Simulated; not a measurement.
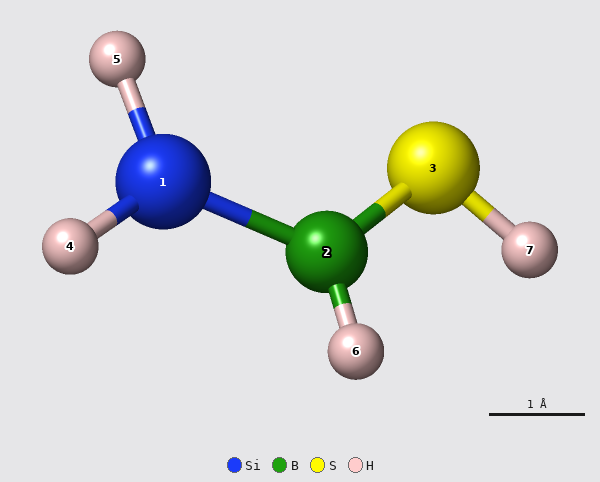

*The structure as given in the input (ball-and-stick view, seen at a tilt; atoms are numbered from 1 in the order of the input).*

Bond lengths as drawn: B–H 1.19 Å, B–S 1.78 Å, B–Si 1.93 Å, H–S 1.34 Å and H–Si 1.48 Å.

## BSiH₄S: single-point calculation

System: BSiH₄S, multiplicity 2.
Method: UKS r2SCAN-D4/def2-TZVPP.

The geometry is a minimum found at another level. The geometry comes from this level: PBE0-D4/def2-TZVP.

Input file:
```yaml
crystal:
  periodic: [false, false, false]
  atoms:
    - {symbol: Si, position_ang: [-1.173598, 0.429036, -0.645136]}
    - {symbol: B, position_ang: [0.261633, -0.203124, 0.485717]}
    - {symbol: S, position_ang: [1.918238, -0.318460, -0.161343]}
    - {symbol: H, position_ang: [-2.571176, 0.548595, -0.171673]}
    - {symbol: H, position_ang: [-1.007272, 0.841437, -2.058876]}
    - {symbol: H, position_ang: [0.034590, -0.514317, 1.613980]}
    - {symbol: H, position_ang: [2.537584, -0.783157, 0.937321]}
basis:
  gaussian: {orbitals: def2-TZVPP}
magnetization: {spin_polarized: true, initial_magnetization: 1}
hamiltonian: {xc: r2scan, dispersion: d4}
```

Command:
```bash
dft run in.yaml --threads 2 --pin off --events-out ev --progress --plain --max-ram 4352MiB
```

What the program printed:
```
Functional definition: r2SCAN
  name "r2SCAN"
  cite "Furness, Kaplan, Ning, Perdew & Sun, J. Phys. Chem. Lett. 11, 8208 (2020) doi:10.1021/acs.jpclett.0c02405"
  cite "Furness, Kaplan, Ning, Perdew & Sun, J. Phys. Chem. Lett. 11, 9248 (2020) doi:10.1021/acs.jpclett.0c03077"
  parent r2scan
  parameter k0 = 0.174
  parameter k1 = 0.065
  parameter a1 = 4.9479
  exchange = r2scan_x(k0 = k0, k1 = k1, a1 = a1)
  correlation = r2scan_c
977 factors; their error is unknown
mean field evaluation 1: about -19448.1056 eV, gradient 2.5e1 eV
mean field evaluation 2: about -19442.6471 eV, gradient 3.7e1 eV
mean field evaluation 4: about -19452.4614 eV, gradient 2.2e0 eV
mean field evaluation 8: about -19452.4902 eV, gradient 1.0e-1 eV
mean field evaluation 16: about -19452.4666 eV, gradient 1.4e-4 eV
mean field -19452.46662133 eV, -714.8649629786 hartree, gradient 5.5e-5 eV, S^2 0.758935; 0 other end points of the search recorded, 0 dependent functions left out
reference -19452.46663648 eV, -714.8649635352 hartree; 20, 19 occupied and 151, 152 virtual orbitals, 977 factors
Total energy: -19452.49982308 eV, -714.8661831204 hartree
```

Results in brief:

| quantity | value |
| --- | --- |
| outcome | converged |
| total energy | −19452.4998 eV |
| mean-field energy | −19452.4666 eV |
| dispersion energy | −0.0332 eV |
| ⟨S²⟩ | 0.759 |
| SCF solution under orbital rotations | stable |
| hardware | 2 threads of Intel Xeon, 11 GiB of memory available, shared host |
| wall time | 2.9 s (CPU time 5.3 s) |
| peak memory | 0.28 GiB |
